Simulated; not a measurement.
# Na_Zn (−1) in a 72-atom cell of ZnO (P6_3mc), part 2 of 2

Aim: the structure, spin and electronic states of Na_Zn in ZnO (P6_3mc) with charge −1. The model is a cell of 72 host atoms with 1 Zn taken out and 1 Na put in.

Plane-wave PAW DFT, PBE; relaxation and single points of a defect supercell at fixed charge in a uniform background.

So far: The structure; Relaxation, PBE.

### Step 3. Single point

Level of this step: plane-wave PAW DFT, PBE; single point of a charged defect supercell on the structure relaxed with PBE; PAW set soft_1.

The relaxed structure is kept and the sampling changed to a 2×2×2 shifted mesh. This run also reports how far each state near the gap is spread.

The sampling is now a 2×2×2 shifted mesh.

File qm1.point/input.yaml:

```yaml
crystal:
  checkpoint: "../qm1.relax_smeared.run"
  host: checkpoint
total_charge: -1
basis:
  ecutwfc: 420
  xc_grid: 2
hamiltonian:
  xc: pbe
  pseudopotentials: { kind: paw, paw: { folder: soft_1 } }
kpoints:
  mp_grid: { grid: [2, 2, 2], shift: [0.5, 0.5, 0.5] }
scf:
  occupations: { method: fermi_dirac, width: 0.01 }
  max_iter: 100
output:
  forces: true
  eigenvalues: true
  charged_corrections:
    epsilon: [5.21, 5.21, 5.27]
    static_epsilon: [10.46, 10.46, 11.47]
    defect_position: [0.444444, 0.555556, 0.000729]
  eigenstates: { localisation: true }
  populations: true
  band_densities: [{ bands: [v1, v1] }, { bands: [c1, c1] }]
  write_density: true
  write_potential: true
  volumetric_format: npy
checkpoint:
  read: "../qm1.relax_smeared.run"
  write: "../qm1.point.run"
  compress: false
  write_wavefunctions: false
  write_every: 100000
```

Run with:

```sh
> dft run input.yaml --threads 4 --pin off --max-ram 7536MiB --backend cpu --events-out ev --progress --plain --runs-dir out
```

Numbers of over 12 decimals in the logs are rounded to 6 here.

What it wrote:

```text
[...]
Warning: the atoms were moved onto the symmetric positions of the space group found under crystal.symmetry.tolerance 1.0e-5 (fractional; [...]
Warning: crystal.symmetry: narrowed to the stabiliser of the k-point mesh — unitary ops 6 → 2; [...]
Warning: checkpoint.read: the run can stay near the saved state's solution: 62 site(s) moved relative to the saved geometry (max |Δs| = 5.779e-6 fractional); [...]
crystal.checkpoint: the structure is that of <dir>, a `relax` run, at its step 5: its result, under pbe at a charge of -1 e; 72 atoms read, 0 with a starting moment; crystal.structure_sha256 for this input is
[...]
Crystal: 72 atoms, lattice volume = 887.815 Å³
Basis set: ecut = 420 eV, 17399 PW (Γ), exchange–correlation on 144×144×144 points (8 copies of the dense FFT grid, shifted against one another)
Bands: 395, of which v1, the nominal top of the filled ones, is band 323 counted from 1 (322 counted from 0)
Symmetry: 2 space group operations
k-points: 3 of 8 (time reversal used)
[...]
iter 1 solved again at ethr=1.60e-5 eV; its pass at ethr=3.10e-3 eV (dr2=1.04e-1 eV) is discarded
[...]
SCF iter   9: F=-138086.159154 eV  HF=-138086.159154 eV  |F-HF|=2.79e-8  |Δ(HF+E_count)|=   1.40e-7  Δρ=2.39e-6  dr2=4.85e-8  ethr=1.55e-11  ⟨swp⟩=8.7  Hψ=7318  notcnv=0
SCF 1 converged in 9 iterations: F = -138086.159154 eV  dr2 = 4.85e-8
[...]
SCF converged after 9 iterations
Free energy (F): -138086.159154 eV
[...]
Internal energy: -138086.159154 eV  (E = F + TS)
E sigma→0 (E₀):  -138086.159154 eV
Fermi energy:    7.393240 eV
[...]
--- Forces (eV/Å), atoms counted from 1 ---
  atom   1  Zn    -0.00018349    -0.00169962    -0.02126397
  atom   2  Zn     0.01396905    -0.00816390    -0.00692485
  [... 6 atoms left out ...]
  atom   9  Zn    -0.00504457    -0.00282639    -0.02049378
  [... 3 atoms left out ...]
  atom  13  Zn     0.00646184     0.00436460    -0.01918170
  [... 2 atoms left out ...]
  atom  16  O     -0.00481136    -0.00313759     0.00897634
  [... 17 atoms left out ...]
  atom  34  Na    -0.00036967     0.00021343     0.01864950
  atom  35  O     -0.00033308     0.00019230    -0.04355492
  [... 1 atom left out ...]
  atom  37  Zn    -0.00741281     0.00427979    -0.01892795
  [... 2 atoms left out ...]
  atom  40  O      0.00581571    -0.00335770     0.00872387
  atom  41  Zn    -0.00007456     0.00578192    -0.02049378
  [... 3 atoms left out ...]
  atom  45  Zn    -0.00054893    -0.00777841    -0.01918170
  [... 2 atoms left out ...]
  atom  48  O      0.00031155     0.00573555     0.00897634
  [... 24 atoms left out ...]
  max |Σ_I F_I| component: 2.50e-4 eV/Å
[...]
F Makov-Payne    = n/a  (the rows are of the electrons' constant alone; dft place-levels tells what screens the charge)
[...]
--- Band table (eV) ---
[...]
[... further k-points left out ...]
--- Löwdin populations: 72 sites ---
  site symbol       q [e]
     0     Zn     10.5637
     1     Zn     10.5574
  [... 6 atoms left out ...]
     8     Zn     10.5597
  [... 3 atoms left out ...]
    12     Zn     10.5611
  [... 2 atoms left out ...]
    15      O      7.2821
  [... 17 atoms left out ...]
    33     Na      8.3297
    34      O      7.2804
  [... 1 atom left out ...]
    36     Zn     10.5611
  [... 2 atoms left out ...]
    39      O      7.2822
    40     Zn     10.5597
  [... 3 atoms left out ...]
    44     Zn     10.5611
  [... 2 atoms left out ...]
    47      O      7.2821
  [... 24 atoms left out ...]
  spilling = 0.009338 (of n_electrons = 646.000000)
--- Band densities, each state counted as filled ---
  window                                       electrons  max residual (eV)  cut levels
  bands: [v1, v1]                               2.000000             2.8e-9           0
  bands: [c1, c1]                               2.000000             1.4e-4           0
```

Elapsed: 80 s, on 4 threads of Arm Neoverse V2, shared host; peak memory 4.7 GiB.

In the SCF lines HF is the Harris–Foulkes energy and dr2 the Hartree energy of the density residual, in eV; the loop may stop once dr2 is under the threshold and the program's other checks hold. Hψ counts applications of the Hamiltonian.

Under PBE at a 2×2×2 shifted mesh the largest force component on this structure is 0.04 eV/Å.

States next to the filling edge at the first k-point, on the run's own zero (eigenstates.tsv). The participation number counts the atoms that a state is spread over, of 72; bands count from 0.

```csv
spin,band,energy (eV),occupation,participation,largest share on,share
both,317,6.195,2.00,47.5,O35,0.06
both,318,6.223,2.00,49.3,O48,0.06
both,319,6.251,2.00,32.3,O16,0.12
both,320,6.327,2.00,36.7,O16,0.08
both,321,6.388,2.00,40.9,O35,0.07
both,322,6.498,2.00,19.9,O40,0.15
both,323,8.771,0.00,69.8,O68,0.02
both,324,9.556,0.00,59.5,O28,0.02
both,325,9.648,0.00,59.5,Zn38,0.03
both,326,9.876,0.00,68.0,O19,0.02
both,327,10.434,0.00,56.7,O27,0.02
```

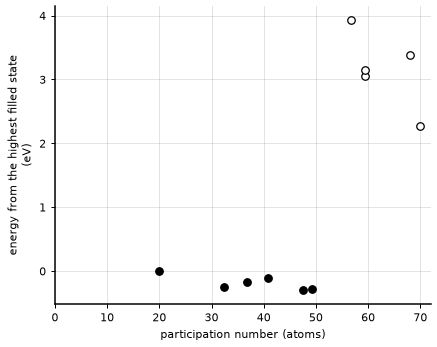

States next to the filling edge at the first k-point: energy against spread. Filled marks are occupied, open marks empty.

Under PBE at the first k-point of a 2×2×2 shifted mesh, the highest filled state is spread over 20 of 72 atoms, and the lowest empty one, 2.27 eV above it, is spread over 70 of 72 atoms.

Löwdin populations of the atoms near the centre, and their excess over far atoms of the same element, which can also hold differences between inequivalent host sites (the log counts sites from 0):

```csv
atom,distance from the centre (Å),electrons,excess
Na34,0.01,8.330,-
O48,2.18,7.282,0.005
O16,2.19,7.282,0.005
O40,2.19,7.282,0.005
O35,2.24,7.280,0.003
Zn45,3.27,10.561,-0.003
Zn13,3.27,10.561,-0.003
Zn37,3.27,10.561,-0.003
```

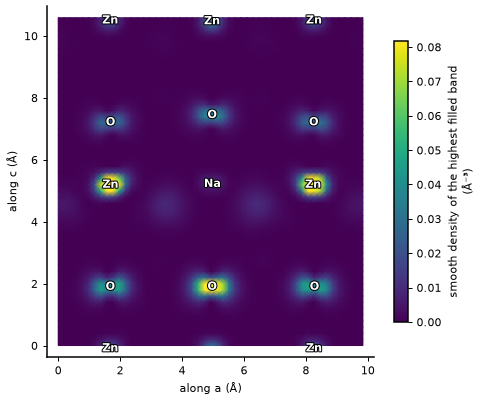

Smooth density of the highest filled band in the ac plane at fractional y = 0.556, through the centre, with atoms of Zn and O and Na within 0.45 Å of it.

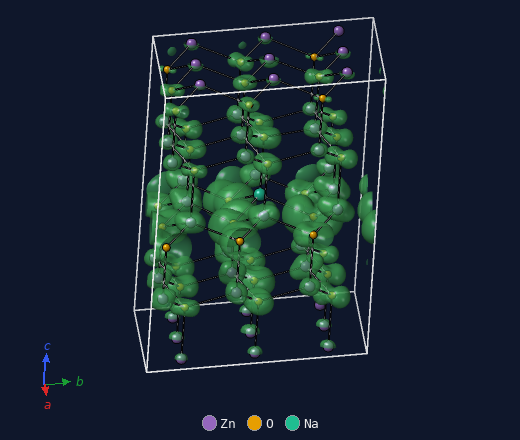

Surface of smooth density of the highest filled band = 0.0095 Å⁻³, which holds about 70 % of the integral of its size.

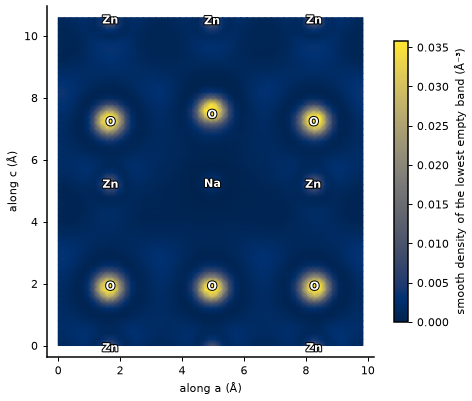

Smooth density of the lowest empty band in the ac plane at fractional y = 0.556, through the centre, with atoms of Zn and O and Na within 0.45 Å of it.

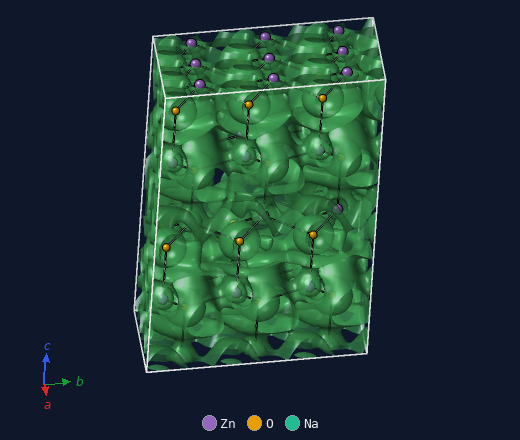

Surface of smooth density of the lowest empty band = 0.0018 Å⁻³, which holds about 70 % of the integral of its size.

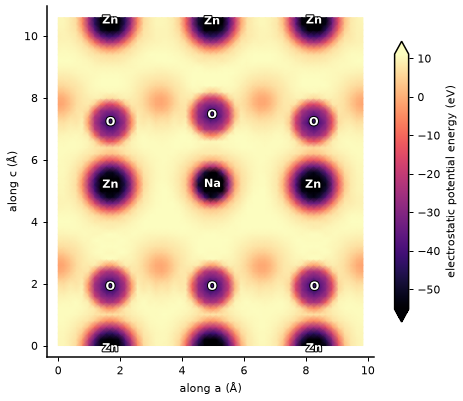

Electrostatic potential energy in the ac plane at fractional y = 0.556, through the centre, with atoms of Zn and O and Na within 0.45 Å of it. With pseudopotentials it is smooth inside the atoms' cores, unlike the true potential.

From the caveats of place-levels on the PBE run of this state at a 2×2×2 shifted mesh, each cut to its opening words:

- charge −1: it parts from the run at its places by a charge that spreads by about 3 Å along one vector (1.5 Å or more is wide), by its potential at epsilon [5.21, 5.21, [...]

### Step 4. Outcome

- charge: −1
- total moment: none, the run has no spin polarisation
- energy gained in the first finished relaxation of this state as set up: 1.17 eV, from the randomly displaced start
- largest displacement from the ideal sites: 0.24 Å
- neighbours of Na34: O 2.19, O 2.19, O 2.19, O 2.23, Zn 3.26, Zn 3.26, Zn 3.26, Zn 3.27, Zn 3.27, Zn 3.27, Zn 3.27, Zn 3.27, Zn 3.27, Zn 3.28 Å
- move of Na34 off its site: 0.02 Å
- highest filled state at the first k-point: spread over 20 of 72 atoms
- lowest empty state at the first k-point: 2.27 eV above it, spread over 70 of 72 atoms

What this shows: At charge −1 the cell relaxes by 1.17 eV from its start (a figure that depends in part on that start) in its first finished relaxation; after the last one (PBE) atoms stand up to 0.24 Å from the ideal sites; at the first k-point the highest filled state is spread over 20 of 72 atoms and the lowest empty one lies 2.27 eV above it. place-levels (PBE) holds charge −1 at 0 μB (lowest) and 2 μB (1.97 eV over the lowest). The energy fell by 1.168 eV from the randomly displaced start; against the sites as typed, O35 ends farthest off, by 0.24 Å, once the mean shift is taken out. Against a neutral run at the same places, place-levels reads the difference in charge as wide (3.02 Å where it is widest against the cell, wide from 1.48 Å); the carrier so read can be that of either run. What this leaves open: PBE makes the gap too small and tends to spread out bound carriers.

[Logs are printed without paths, hosts, clocks, repeated set-up lines and the standing remarks that a program may print on its own settings, such as how far it seeks lower states.]

[Hosts, paths, dates, database ids (printed as entryN), source tags and the programs' standing remarks are cut or masked in the printed files.]

[A defect's name tells the site on which it was built; relaxed atoms can leave that site.]

[For some hosts the program warned that the k-mesh of the response run may be too coarse for force constants and the static dielectric constant; such warnings are not shown here.]
